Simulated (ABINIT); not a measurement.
# Excitons of AlN (F-43m) on ever denser meshes, part 2 of 3

Aim: the absorption spectrum of AlN (F-43m) with electron-hole interaction, and what each part of the kernel does.

ABINIT 10.8.3; PBE and many-body steps on it, plane waves. Known limits of the many-body steps: not at the basis limit; bindings not settled in the k mesh.

So far. Step 5 (Dielectric constant by perturbation theory): The field response gives a mean ε∞ of 4.54, which the model screening below takes as its input. Step 6 (Excitons): The lowest state lies at 4.928 eV, 0.592 eV under the direct gap.

## 7. Model screening

Level of this step: Bethe-Salpeter equation on PBE with a scissors shift, plane waves, norm-conserving pseudopotentials (ABINIT).

run.abi

```
acell 3*1.0 Angstrom
rprim 
  -0.000000000000 2.183993559600 2.183993559600
  2.183993559600 -0.000000000000 2.183993559600
  2.183993559600 2.183993559600 -0.000000000000
ntypat 2
znucl 13 7
natom 2
typat 1 2
xred 
  0.000000000000 0.000000000000 0.000000000000
  0.750000000000 0.750000000000 0.750000000000
pp_dirpath "pseudos"
pseudos "Al.upf, N.upf"
ecut 36
ngkpt 6 6 6
nshiftk 1
shiftk 0 0 0
kptopt 1
chksymbreak 0
istwfk *1
occopt 1
irdwfk 1
optdriver 99
bs_calctype 1
mbpt_sciss 1.328 eV
bs_loband 2
nband 5
bs_exchange_term 1
bs_coulomb_term 21
bs_coupling 0
bs_algorithm 1
bs_freq_mesh 0 9 0.05 eV
zcut 0.1 eV
ecuteps 3
ecutwfn 18
inclvkb 2
mdf_epsinf 4.54
irdden 1
indata_prefix "in"
outdata_prefix "out"
tmpdata_prefix "tmp"
```

On the command line:

```console
$ OMP_NUM_THREADS=1 mpirun -n 4 abinit run.abi > log
```

Numbers of over 12 decimals in the logs are rounded to 6 here.

Output:

```text
.Version 10.8.3 of ABINIT. v10.8.2 released Aug 2026.

 Symmetries : space group F-4 3 m (#216); Bravais cF (face-center cubic)
[... echo of the input left out ...]
== DATASET  1 ==================================================================
-   mpi_nproc: 4, omp_nthreads: 1 (-1 if OMP is not activated)

--- !DatasetInfo
iteration_state: {dtset: 1, }
dimensions: {natom: 2, nkpt: 16, mband: 5, nsppol: 1, nspinor: 1, nspden: 1, mpw: 531, }
cutoff_energies: {ecut:  18.0, pawecutdg:  -1.0, }
electrons: {nelect:   8.00000000E+00, charge:   0.00000000E+00, occopt:   1.00000000E+00, tsmear:   1.00000000E-02, }

 Exciton: Calculation of dielectric properties by solving the Bethe-Salpeter equation
 in frequency domain and reciprocal space on a transitions basis set.
 Based on a program developed by L. Reining, V. Olevano, F. Sottile,
 S. Albrecht, and G. Onida. Incorporated in ABINIT by M. Giantomassi.

.Using double precision arithmetic ; gwpc =  8

[... cell and pseudopotentials left out ...]
--------------------------------------------------------------------------------

 ==== K-mesh for the wavefunctions ====
 Number of points in the irreducible wedge :    16
[... list of points left out ...]
 Together with 24 symmetry operations and time-reversal symmetry
 yields   216 points in the full Brillouin Zone.

 ==== Q-mesh for the screening function ====
 Number of points in the irreducible wedge :    16
[... list of points left out ...]
 Together with 24 symmetry operations and time-reversal symmetry
 yields   216 points in the full Brillouin Zone.

 vcoul_init : cutoff-mode = AUXILIARY_FUNCTION
 q-points for optical limit:   1
     1)      0.000010    0.000020    0.000030
 setmesh: FFT mesh size selected  =    15x   15x   15
[...]
q = (  0.656856  0.656856  0.000000) [r.l.u.]
 Number of electrons calculated from density =    7.9955; Expected =    8.0000
 average of density, n =  0.056868
 r_s =    1.6132
 omega_plasma =   23.0032 [eV]

. Writing resonant excitonic Hamiltonian on file out_BSR; file size=   0.00 [Gb].
 Direct diagonalization of the resonant excitonic Hamiltonian, Matrix size= 648
. Using LAPACK sequential version.
 Excitonic eigenvalues in eV up to n=   32
   4.95555   4.95565   4.95568   5.87012   5.87086   5.87182   5.87234   5.88354
   5.88488   6.35323   6.35338   6.35509   6.48867   6.48919   6.48920   6.49071
   6.49080   6.55253   6.55254   6.55270   6.56159   6.56163   6.56164   6.56341
   6.56341   6.84637   6.85719   6.86240   6.86754   6.87646   6.87715   6.93022

 First excitonic eigenvalue=    4.96 [eV]
 Last  excitonic eigenvalue=   14.04 [eV]

 GW  direct gap       5.52  0.00 [eV]
 EXC direct gap       4.96  0.00 [eV]
 EXC binding energy   0.56  0.00 [eV]

 Excitonic eigenvalues up to the GW energy gap [eV]
  1 (  4.96  0.00)
  2 (  4.96  0.00)
  3 (  4.96  0.00)

 Macroscopic dielectric function:
 omega [eV] <KS_RPA_nlf>  <GW_RPA_nlf>  <BSE>
   0.0000   3.2684   0.0000   2.9012   0.0000   3.1835   0.0000
   0.0500   3.2685   0.0005   2.9013   0.0003   3.1836   0.0004
   0.1000   3.2689   0.0010   2.9015   0.0006   3.1839   0.0009
[...]
0.4000   3.2766   0.0041   2.9058   0.0023   3.1907   0.0036
   0.4500   3.2787   0.0046   2.9070   0.0026   3.1926   0.0041

 Writing KS-RPA macroscopic dielectric function without local fields to file: out_RPA_NLF_MDF
 Writing GW-RPA macroscopic dielectric function without local fields to file: out_GW_NLF_MDF
 Writing EXC Macroscopic dielectric function to file: out_EXC_MDF

== END DATASET(S) ==============================================================
================================================================================

 -outvars: echo values of variables after computation  --------
           etotal      0.0000000000E+00
            nband           5
             nkpt          16
          spgroup         216
 [... the other variables as echoed above ...]

 Calculation completed.
```

Wall time 4.4 s (4 MPI ranks of Arm Neoverse V2, shared host); peak memory 0.25 GiB; 17 s of CPU time.

This step gave:

```
direct gap of the transition levels                            : 5.520 eV
transitions in the window                                      : 648
first strong exciton (over a fiftieth of the strongest listed) : 4.956 eV
lowest state                                                   : 4.956 eV
binding of the lowest state below the direct gap               : 0.5645 eV
Coulomb term of one mesh cell                                  : 0.5454 eV
```

The binding is 1.0 times the screened Coulomb term of one mesh cell (0.55 eV), so it is not shown settled.

The lowest state lies at 4.956 eV, 0.564 eV under the direct gap.

The ε₂ has structure finer than the step of the table below, so its rows give means over 0.5 eV, whole bins alone (the curve runs from 0 to 9 eV). Peaks (eV: height): BSE 4.95: 4.26, 5.90: 5.79, 6.35: 14.8, 6.85: 13.5, 7.95: 9.55, 8.80: 6.43; no electron-hole interaction 5.50: 2.11, 6.45: 3.18, 7.05: 6.44, 7.50: 13.7, 8.80: 12.0; Kohn-Sham, no shift 4.20: 2.18, 5.10: 3.30, 5.75: 6.73, 6.20: 14.4, 7.45: 11.9, 8.05: 11.8, 8.75: 4.53.

Mean over the three Cartesian directions of q; broadening 0.1 eV; transition window only. Limits: finite bands, cutoff and mesh; exciton not shown settled in the k mesh. The ε₂ by photon energy; means over each step:

| photon energy (eV) | BSE | no electron-hole interaction | Kohn-Sham, no shift |
| --- | --- | --- | --- |
| 0.5 | 0.00458 | 0.00290 | 0.00519 |
| 1.0 | 0.00947 | 0.00597 | 0.0108 |
| 1.5 | 0.0152 | 0.00935 | 0.0174 |
| 2.0 | 0.0222 | 0.0133 | 0.0260 |
| 2.5 | 0.0316 | 0.0182 | 0.0383 |
| 3.0 | 0.0456 | 0.0245 | 0.0595 |
| 3.5 | 0.0690 | 0.0335 | 0.114 |
| 4.0 | 0.120 | 0.0474 | 0.874 |
| 4.5 | 0.373 | 0.0743 | 0.595 |
| 5.0 | 2.14 | 0.173 | 1.66 |
| 5.5 | 1.05 | 1.11 | 2.40 |
| 6.0 | 4.31 | 0.503 | 6.93 |
| 6.5 | 7.75 | 1.83 | 4.36 |
| 7.0 | 7.75 | 3.61 | 4.77 |
| 7.5 | 2.54 | 7.95 | 9.13 |
| 8.0 | 7.46 | 2.37 | 8.05 |
| 8.5 | 4.18 | 7.37 | 2.84 |

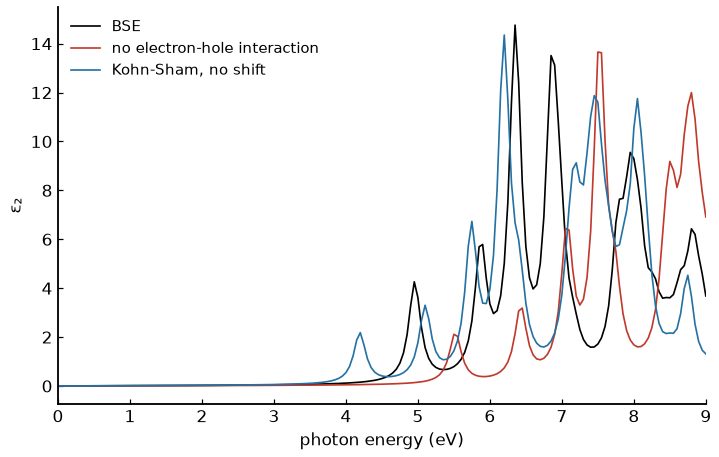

ε₂ against photon energy.

## 8. Empty states on the mesh, 8×8×8 mesh, 16 bands

This step: DFT, PBE, plane waves, norm-conserving pseudopotentials.

run.abi

```
acell 3*1.0 Angstrom
rprim 
  -0.000000000000 2.183993559600 2.183993559600
  2.183993559600 -0.000000000000 2.183993559600
  2.183993559600 2.183993559600 -0.000000000000
ntypat 2
znucl 13 7
natom 2
typat 1 2
xred 
  0.000000000000 0.000000000000 0.000000000000
  0.750000000000 0.750000000000 0.750000000000
pp_dirpath "pseudos"
pseudos "Al.upf, N.upf"
ecut 36
ngkpt 8 8 8
nshiftk 1
shiftk 0 0 0
kptopt 1
chksymbreak 0
iscf -2
irdden 1
istwfk *1
nband 16
nbdbuf 4
tolwfr 1e-09
nstep 60
prtvol 0
indata_prefix "in"
outdata_prefix "out"
tmpdata_prefix "tmp"
```

Output:

```text
.Version 10.8.3 of ABINIT. v10.8.2 released Aug 2026.

 Symmetries : space group F-4 3 m (#216); Bravais cF (face-center cubic)
[... echo of the input left out ...]
== DATASET  1 ==================================================================
-   mpi_nproc: 4, omp_nthreads: 1 (-1 if OMP is not activated)

--- !DatasetInfo
iteration_state: {dtset: 1, }
dimensions: {natom: 2, nkpt: 29, mband: 16, nsppol: 1, nspinor: 1, nspden: 1, mpw: 1475, }
cutoff_energies: {ecut:  36.0, pawecutdg:  -1.0, }
[...]
kpt#   1, nband= 16, wtk=  0.00195, kpt=  0.0000  0.0000  0.0000 (reduced coord)
  -0.36046    0.18958    0.18958    0.18958    0.34363    0.65223    0.65223    0.65223
   0.84170    0.84170    0.89101    0.89101    0.89101    0.96680    1.14704    1.45884
 prteigrs : prtvol=0 or 1, do not print more k-points.

== END DATASET(S) ==============================================================
================================================================================

 -outvars: echo values of variables after computation  --------
            nband          16
             nkpt          29
          spgroup         216
 [... the other variables as echoed above ...]

 Calculation completed.
```

Wall time 3 s (4 MPI ranks); peak memory 0.07 GiB.

This step gave:

```yaml
gap: 3.325 eV
k_of_the_valence_top: 0, 0, 0
k_of_the_conduction_bottom: 0.5, 0.5, 0
least_direct_gap: 4.192 eV
k_points_computed: 29
lowest_point_of_the_top_converged_band_above_the_valence_top: 19.09 eV
```

On this mesh the gap is 3.325 eV.

## 9. k mesh (8×8×8)

This step: Bethe-Salpeter equation on PBE with a scissors shift, plane waves, norm-conserving pseudopotentials.

run.abi, as its differences from that of step 8:

```diff
@@ -20,10 +20,21 @@
 chksymbreak 0
-iscf -2
+istwfk *1
+occopt 1
+irdwfk 1
+optdriver 99
+bs_calctype 1
+mbpt_sciss 1.328 eV
+bs_loband 2
+nband 5
+bs_exchange_term 1
+bs_coulomb_term 21
+bs_coupling 0
+bs_algorithm 1
+bs_freq_mesh 0 9 0.05 eV
+zcut 0.1 eV
+ecuteps 3
+ecutwfn 18
+inclvkb 2
+mdf_epsinf 4.54
 irdden 1
-istwfk *1
-nband 16
-nbdbuf 4
-tolwfr 1e-09
-nstep 60
-prtvol 0
 indata_prefix "in"
```

Output:

```text
.Version 10.8.3 of ABINIT. v10.8.2 released Aug 2026.

 Symmetries : space group F-4 3 m (#216); Bravais cF (face-center cubic)
[... echo of the input left out ...]
== DATASET  1 ==================================================================
-   mpi_nproc: 4, omp_nthreads: 1 (-1 if OMP is not activated)

--- !DatasetInfo
iteration_state: {dtset: 1, }
dimensions: {natom: 2, nkpt: 29, mband: 5, nsppol: 1, nspinor: 1, nspden: 1, mpw: 531, }
cutoff_energies: {ecut:  18.0, pawecutdg:  -1.0, }
electrons: {nelect:   8.00000000E+00, charge:   0.00000000E+00, occopt:   1.00000000E+00, tsmear:   1.00000000E-02, }

 Exciton: Calculation of dielectric properties by solving the Bethe-Salpeter equation
 in frequency domain and reciprocal space on a transitions basis set.
 Based on a program developed by L. Reining, V. Olevano, F. Sottile,
 S. Albrecht, and G. Onida. Incorporated in ABINIT by M. Giantomassi.

.Using double precision arithmetic ; gwpc =  8

[... cell and pseudopotentials left out ...]
--------------------------------------------------------------------------------

 ==== K-mesh for the wavefunctions ====
 Number of points in the irreducible wedge :    29
[... list of points left out ...]
 Together with 24 symmetry operations and time-reversal symmetry
 yields   512 points in the full Brillouin Zone.

 ==== Q-mesh for the screening function ====
 Number of points in the irreducible wedge :    29
[... list of points left out ...]
 Together with 24 symmetry operations and time-reversal symmetry
 yields   512 points in the full Brillouin Zone.

 vcoul_init : cutoff-mode = AUXILIARY_FUNCTION
 q-points for optical limit:   1
     1)      0.000010    0.000020    0.000030
 setmesh: FFT mesh size selected  =    15x   15x   15
[...]
q = (  0.656856  0.656856  0.000000) [r.l.u.]
 Number of electrons calculated from density =    7.9955; Expected =    8.0000
 average of density, n =  0.056867
 r_s =    1.6132
 omega_plasma =   23.0032 [eV]

. Writing resonant excitonic Hamiltonian on file out_BSR; file size=   0.02 [Gb].
 Direct diagonalization of the resonant excitonic Hamiltonian, Matrix size= 1536
. Using LAPACK sequential version.
 Excitonic eigenvalues in eV up to n=   32
   5.08980   5.08989   5.08990   5.97423   5.97873   5.97896   6.00302   6.01003
   6.01028   6.01704   6.01791   6.01871   6.10168   6.10184   6.10186   6.10470
   6.10471   6.14942   6.14942   6.14945   6.15519   6.15520   6.15520   6.15591
   6.15591   6.55080   6.55406   6.55750   6.59079   6.59689   6.60022   6.60655

 First excitonic eigenvalue=    5.09 [eV]
 Last  excitonic eigenvalue=   14.20 [eV]

 GW  direct gap       5.52  0.00 [eV]
 EXC direct gap       5.09  0.00 [eV]
 EXC binding energy   0.43  0.00 [eV]

 Excitonic eigenvalues up to the GW energy gap [eV]
  1 (  5.09  0.00)
  2 (  5.09  0.00)
  3 (  5.09  0.00)

 Macroscopic dielectric function:
 omega [eV] <KS_RPA_nlf>  <GW_RPA_nlf>  <BSE>
   0.0000   3.2110   0.0000   2.8594   0.0000   3.1222   0.0000
   0.0500   3.2111   0.0005   2.8595   0.0003   3.1223   0.0004
   0.1000   3.2114   0.0009   2.8597   0.0005   3.1226   0.0008
[...]
0.4000   3.2185   0.0038   2.8637   0.0022   3.1288   0.0033
   0.4500   3.2205   0.0043   2.8649   0.0025   3.1306   0.0038

 Writing KS-RPA macroscopic dielectric function without local fields to file: out_RPA_NLF_MDF
 Writing GW-RPA macroscopic dielectric function without local fields to file: out_GW_NLF_MDF
 Writing EXC Macroscopic dielectric function to file: out_EXC_MDF

== END DATASET(S) ==============================================================
================================================================================

 -outvars: echo values of variables after computation  --------
           etotal      0.0000000000E+00
            nband           5
             nkpt          29
          spgroup         216
 [... the other variables as echoed above ...]

 Calculation completed.
```

Wall time 23 s (4 MPI ranks); peak memory 0.32 GiB.

Numbers from this step:

```yaml
direct_gap_of_the_transition_levels: 5.520 eV
transitions_in_the_window: 1536
first_strong_exciton_over_a_fiftieth_of_the_strongest_listed: 5.090 eV
lowest_state: 5.090 eV
binding_of_the_lowest_state_below_the_direct_gap: 0.4300 eV
coulomb_term_of_one_mesh_cell: 0.4090 eV
```

The binding is 1.1 times the screened Coulomb term of one mesh cell (0.41 eV), so it is not shown settled.

The lowest state lies at 5.090 eV, 0.430 eV under the direct gap.

The window of bands is narrower than in the first exciton run, so this row is not like for like with it.

## 10. Empty states on the mesh, 10×10×10 mesh, 16 bands

This step: DFT, PBE, plane waves, norm-conserving pseudopotentials.

run.abi

```
acell 3*1.0 Angstrom
rprim 
  -0.000000000000 2.183993559600 2.183993559600
  2.183993559600 -0.000000000000 2.183993559600
  2.183993559600 2.183993559600 -0.000000000000
ntypat 2
znucl 13 7
natom 2
typat 1 2
xred 
  0.000000000000 0.000000000000 0.000000000000
  0.750000000000 0.750000000000 0.750000000000
pp_dirpath "pseudos"
pseudos "Al.upf, N.upf"
ecut 36
ngkpt 10 10 10
nshiftk 1
shiftk 0 0 0
kptopt 1
chksymbreak 0
iscf -2
irdden 1
istwfk *1
nband 16
nbdbuf 4
tolwfr 1e-09
nstep 60
prtvol 0
indata_prefix "in"
outdata_prefix "out"
tmpdata_prefix "tmp"
```

Output:

```text
.Version 10.8.3 of ABINIT. v10.8.2 released Aug 2026.

 Symmetries : space group F-4 3 m (#216); Bravais cF (face-center cubic)
[... echo of the input left out ...]
== DATASET  1 ==================================================================
-   mpi_nproc: 4, omp_nthreads: 1 (-1 if OMP is not activated)

--- !DatasetInfo
iteration_state: {dtset: 1, }
dimensions: {natom: 2, nkpt: 47, mband: 16, nsppol: 1, nspinor: 1, nspden: 1, mpw: 1467, }
cutoff_energies: {ecut:  36.0, pawecutdg:  -1.0, }
[...]
kpt#   1, nband= 16, wtk=  0.00100, kpt=  0.0000  0.0000  0.0000 (reduced coord)
  -0.36046    0.18958    0.18958    0.18958    0.34363    0.65223    0.65223    0.65223
   0.84170    0.84170    0.89101    0.89101    0.89101    0.96680    1.14704    1.45884
 prteigrs : prtvol=0 or 1, do not print more k-points.

== END DATASET(S) ==============================================================
================================================================================

 -outvars: echo values of variables after computation  --------
            nband          16
             nkpt          47
          spgroup         216
 [... the other variables as echoed above ...]

 Calculation completed.
```

The job ended after 3.9 s (4 MPI ranks; peak memory 0.25 GiB).

This step gave:

* gap: 3.325 eV
* k of the valence top: 0, 0, 0
* k of the conduction bottom: 0.5, 0.5, 0
* least direct gap: 4.192 eV
* k points computed: 47
* lowest point of the top converged band, above the valence top: 19.09 eV

On this mesh the gap is 3.325 eV.

## 11. k mesh (10×10×10)

This step: Bethe-Salpeter equation on PBE with a scissors shift, plane waves, norm-conserving pseudopotentials.

run.abi, as its differences from that of step 10:

```diff
@@ -20,10 +20,21 @@
 chksymbreak 0
-iscf -2
+istwfk *1
+occopt 1
+irdwfk 1
+optdriver 99
+bs_calctype 1
+mbpt_sciss 1.328 eV
+bs_loband 2
+nband 5
+bs_exchange_term 1
+bs_coulomb_term 21
+bs_coupling 0
+bs_algorithm 1
+bs_freq_mesh 0 9 0.05 eV
+zcut 0.1 eV
+ecuteps 3
+ecutwfn 18
+inclvkb 2
+mdf_epsinf 4.54
 irdden 1
-istwfk *1
-nband 16
-nbdbuf 4
-tolwfr 1e-09
-nstep 60
-prtvol 0
 indata_prefix "in"
```

Output:

```text
.Version 10.8.3 of ABINIT. v10.8.2 released Aug 2026.

 Symmetries : space group F-4 3 m (#216); Bravais cF (face-center cubic)
[... echo of the input left out ...]
== DATASET  1 ==================================================================
-   mpi_nproc: 4, omp_nthreads: 1 (-1 if OMP is not activated)

--- !DatasetInfo
iteration_state: {dtset: 1, }
dimensions: {natom: 2, nkpt: 47, mband: 5, nsppol: 1, nspinor: 1, nspden: 1, mpw: 532, }
cutoff_energies: {ecut:  18.0, pawecutdg:  -1.0, }
[...]
Writing KS-RPA macroscopic dielectric function without local fields to file: out_RPA_NLF_MDF
 Writing GW-RPA macroscopic dielectric function without local fields to file: out_GW_NLF_MDF
 Writing EXC Macroscopic dielectric function to file: out_EXC_MDF

== END DATASET(S) ==============================================================
================================================================================

 -outvars: echo values of variables after computation  --------
           etotal      0.0000000000E+00
            nband           5
             nkpt          47
          spgroup         216
 [... the other variables as echoed above ...]

 Calculation completed.
```

Wall time 2 min (4 MPI ranks); peak memory 0.48 GiB.

Numbers from this step:

| Item | Value |
| --- | --- |
| direct gap of the transition levels | 5.520 eV |
| transitions in the window | 3000 |
| first strong exciton (over a fiftieth of the strongest listed) | 5.171 eV |
| lowest state | 5.171 eV |
| binding of the lowest state below the direct gap | 0.3486 eV |
| Coulomb term of one mesh cell | 0.3272 eV |

The binding is 1.1 times the screened Coulomb term of one mesh cell (0.33 eV), so it is not shown settled.

The lowest state lies at 5.171 eV, 0.349 eV under the direct gap.

The window of bands is narrower than in the first exciton run, so this row is not like for like with it.

## 12. Empty states on the mesh, 12×12×12 mesh, 16 bands

This step: DFT, PBE, plane waves, norm-conserving pseudopotentials.

run.abi

```
acell 3*1.0 Angstrom
rprim 
  -0.000000000000 2.183993559600 2.183993559600
  2.183993559600 -0.000000000000 2.183993559600
  2.183993559600 2.183993559600 -0.000000000000
ntypat 2
znucl 13 7
natom 2
typat 1 2
xred 
  0.000000000000 0.000000000000 0.000000000000
  0.750000000000 0.750000000000 0.750000000000
pp_dirpath "pseudos"
pseudos "Al.upf, N.upf"
ecut 36
ngkpt 12 12 12
nshiftk 1
shiftk 0 0 0
kptopt 1
chksymbreak 0
iscf -2
irdden 1
istwfk *1
nband 16
nbdbuf 4
tolwfr 1e-09
nstep 60
prtvol 0
indata_prefix "in"
outdata_prefix "out"
tmpdata_prefix "tmp"
```

Output:

```text
.Version 10.8.3 of ABINIT. v10.8.2 released Aug 2026.

 Symmetries : space group F-4 3 m (#216); Bravais cF (face-center cubic)
[... echo of the input left out ...]
== DATASET  1 ==================================================================
-   mpi_nproc: 4, omp_nthreads: 1 (-1 if OMP is not activated)

--- !DatasetInfo
iteration_state: {dtset: 1, }
dimensions: {natom: 2, nkpt: 72, mband: 16, nsppol: 1, nspinor: 1, nspden: 1, mpw: 1475, }
cutoff_energies: {ecut:  36.0, pawecutdg:  -1.0, }
[...]
kpt#   1, nband= 16, wtk=  0.00058, kpt=  0.0000  0.0000  0.0000 (reduced coord)
  -0.36046    0.18958    0.18958    0.18958    0.34363    0.65223    0.65223    0.65223
   0.84170    0.84170    0.89101    0.89101    0.89101    0.96680    1.14704    1.45884
 prteigrs : prtvol=0 or 1, do not print more k-points.

== END DATASET(S) ==============================================================
================================================================================

 -outvars: echo values of variables after computation  --------
            nband          16
             nkpt          72
          spgroup         216
 [... the other variables as echoed above ...]

 Calculation completed.
```

Run time: 4.7 s. Hardware: 4 MPI ranks; peak memory 0.26 GiB.

Numbers from this step:

```
gap                                                           : 3.325 eV
k of the valence top                                          : 0, 0, 0
k of the conduction bottom                                    : 0.5, 0.5, 0
least direct gap                                              : 4.192 eV
k points computed                                             : 72
lowest point of the top converged band, above the valence top : 19.09 eV
```

On this mesh the gap is 3.325 eV.

(Part 2 of 3 ends here.)

[Paths, hosts, dates, memory and timing lines, banners, echoed tables and standing remarks are left out of the program output.]

[Logs are printed without paths, hosts, clocks, repeated set-up lines and the standing remarks that a program may print on its own settings, such as how far it seeks lower states.]

[Runs of the session that timed out or met a known fault of the program may be left out.]

[Hosts, paths, dates, database ids (printed as entryN), source tags and the programs' standing remarks are cut or masked in the printed files.]

[G0W0 gaps are taken among the corrected bands and points alone; a level outside them can change the order at an edge.]

[Where the unnamed code stands beside ABINIT at settings called matched, ABINIT's density can come from a denser mesh and the files from another edition; pairs whose starting gaps differed by over 0.03 eV were left out, so agreement reads better than it is.]
